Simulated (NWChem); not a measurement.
**Cl2 (chlorine) at MP2/def2-QZVP**

Aim: the vertical ionisation energy of Cl2 (chlorine) at MP2/def2-QZVP, from 2 runs. 

Program for the calculation: NWChem 7.3.0.

**Measured values to compare with.**

NIST CCCBDB quotes, for the gas: vertical ionisation energy 11.49 eV.

The runs below are set against these values where they give the same quantity.

**1. Starting point**

Cl2: 2 atoms, total charge 0, spin state singlet. As SMILES, `ClCl`. The shape is that of a PBE0-D4/def2-TZVP optimisation.

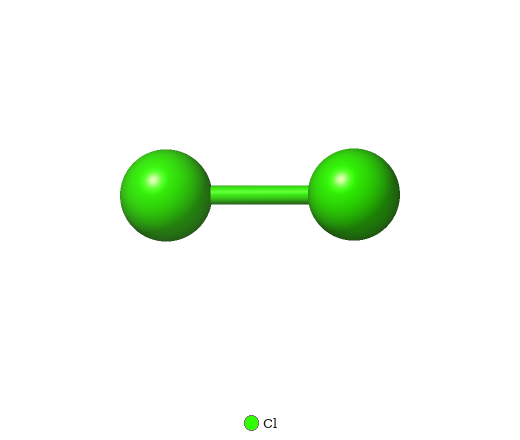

The structure, seen from a chosen angle (chlorine green).

**2. A single-point energy at MP2/def2-QZVP**

mymol.nw reads:

```
echo
start mymol
title "Cl2 mp2"
memory stack 880 mb heap 220 mb global 1100 mb

geometry noautosym nocenter noautoz
 Cl    0.845690   -0.281600    0.433600
 Cl   -0.845690    0.281600   -0.433600
end

basis spherical bse
 Cl library def2-QZVP
end

scf
 thresh 1e-08
 maxiter 80
 noprint "final vectors analysis"
end

mp2
 freeze core 10
 tight
end

task mp2 energy
```

The run is started by

```console
$ nwchem mymol.nw > mymol.out
```

The log of the run:

```text
[...]
  functions       =   140
[...]
  wavefunction    = RHF
[...]
         Total SCF energy =   -919.009691269831
      One-electron energy =  -1423.508316373190
      Two-electron energy =    427.354486939081
 Nuclear repulsion energy =     77.144138164278
        Time for solution =     47.0s
[...]
          Total MP2 energy          -919.429339177798
[...]
```

It took 56 s on 1 thread of Intel Xeon 6975P-C (Granite Rapids), shared host; peak memory 0.44 GiB.

**3. The doublet cation**

cl2.xyz reads:

```xyz
2

Cl     0.845690    -0.281600     0.433600
Cl    -0.845690     0.281600    -0.433600
```

cl2.nw reads:

```
start cl2
memory 2200 mb
charge 1
geometry noautosym nocenter noautoz
  load cl2.xyz
end
basis spherical bse
  * library def2-QZVP
end
scf
  doublet
  uhf
  thresh 1e-08
  maxiter 80
  noprint "final vectors analysis"
end
mp2
  freeze core 10
  tight
end
task mp2
```

The run is started by

```console
$ nwchem cl2.nw > cl2.out
```

The log of the run:

```text
[...]
  functions       =   140
[...]
  wavefunction    = UHF
[...]
         Total SCF energy =   -918.603907825375
      One electron energy =  -1412.166109358363
      Two electron energy =    416.418063368710
 Nuclear repulsion energy =     77.144138164278
                       Sz =      0.5000
                 Sz(Sz+1) =      0.7500
                      S^2 =      0.7767
[...]
          Total MP2 energy          -919.003971712693
[...]
```

It took 74 s on 1 thread of Intel Xeon 6975P-C (Granite Rapids), shared host; peak memory 0.44 GiB.

**4. Summary of results**

At MP2/def2-QZVP, 10 core orbitals frozen:

```
                                                    quantity          value
                                   singlet Cl2: total energy  -919.42934 Eh
   singlet Cl2: correlation energy (10 core orbitals frozen)     -419.6 mEh
                                doublet cation: total energy  -919.00397 Eh
doublet cation: correlation energy (10 core orbitals frozen)     -400.1 mEh
           doublet cation: ⟨S²⟩ of the reference determinant          0.777
          vertical ionisation energy (to the doublet cation)      11.575 eV
```

In words: Removing an electron at fixed nuclei costs 11.57 eV (1117 kJ/mol). The measured vertical value is 11.49 eV (NIST CCCBDB): this level is 0.08 eV (0.7 %) too high.
